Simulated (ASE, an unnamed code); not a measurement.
CsAsH2O4 (Fdd2), space group P1: Lowdin charge (valence less population).

Computed with the unnamed code: Kohn-Sham DFT, PBE+D4, PAW (set soft_2), plane waves. Settings: cutoff 420 eV, 1×1×1 k-mesh, Fermi-Dirac occupations, smearing width 0.05 eV, threads 4, repeats 1×1×1. One k-point samples the zone, so gaps and level spacings can miss the band edges. No spin–orbit coupling is included, so levels derived from the heavy atoms are approximate.

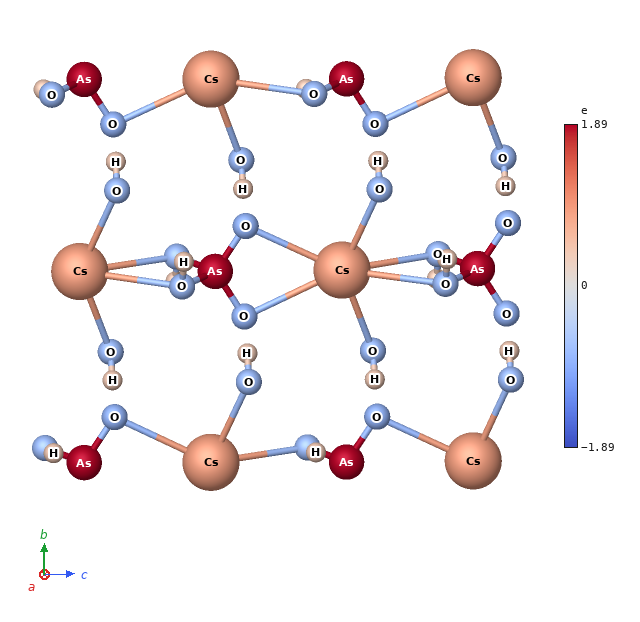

Atoms coloured by Lowdin charge (valence less population). Drawn is a stretch of 14 Å of the 16 Å that the cell measures along c and a slice 4 Å thick, seen along the normal of the bc plane. Bonds to atoms that aren't drawn are left out.

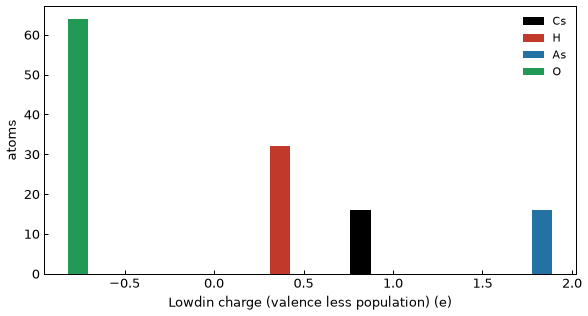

Lowdin charge (valence less population) as a stacked histogram.

Question: What does this show?

Electrons move towards the most electronegative element, O, which turns negative. Of the Lowdin charge (valence less population) by atom, the largest in size is 1.89 e, on As89; means by element: Cs 0.87, H 0.37, As 1.89, O -0.78.

These charges lack the spilled electrons, 0.047 e an atom on average. Lowdin charge (valence less population) by element, in e:

```
element  atoms   mean  spread (r.m.s.)  least  largest
     Cs     16   0.87             0.00   0.87     0.87
      H     32   0.37             0.00   0.37     0.37
     As     16   1.89             0.00   1.89     1.89
      O     64  -0.78             0.03  -0.81    -0.75
```

The atoms farthest from the mean of their element:

```
atom        x, y, z (Å)  Lowdin charge (valence less population) (e)
 O37   8.02, 7.26, 0.94                                        -0.81
O106  8.63, 10.02, 8.81                                        -0.81
O120  4.18, 11.17, 8.84                                        -0.75
 O63   6.92, 6.07, 4.91                                        -0.75
 O41   2.46, 1.50, 0.96                                        -0.81
O109  2.44, 7.27, 12.78                                        -0.81
 O34  3.12, 10.00, 4.90                                        -0.81
 O46   8.67, 4.24, 4.91                                        -0.81
```

Wall times in the study that this comes from, which may hold more runs than are used here (CsAsH2O4, 128 atoms), on shared hosts:

| program | run | level | k-mesh | cutoff | hardware | runs | wall time |
| --- | --- | --- | --- | --- | --- | --- | --- |
| ASE | building the cell | – | – | – | 1 thread of Intel Xeon at 2.80GHz (Skylake/Cascade Lake) | 1 | 1.4 s |
| unnamed code | SCF and DOS | PBE+D4 | 1×1×1 | 420 eV | 4 threads of Arm Neoverse N1 | 3 | 85 s to 5.7 min each |
| unnamed code | relaxation of atoms | PBE+D4 | 1×1×1 | 420 eV | 4 threads of Arm Neoverse N1 | 1 | 4.1 min |

[Logs are printed without paths, hosts, clocks, repeated set-up lines and the standing remarks that a program may print on its own settings, such as how far it seeks lower states.]

[Hosts, paths, dates, database ids (printed as entryN), source tags and the programs' standing remarks are cut or masked in the printed files.]
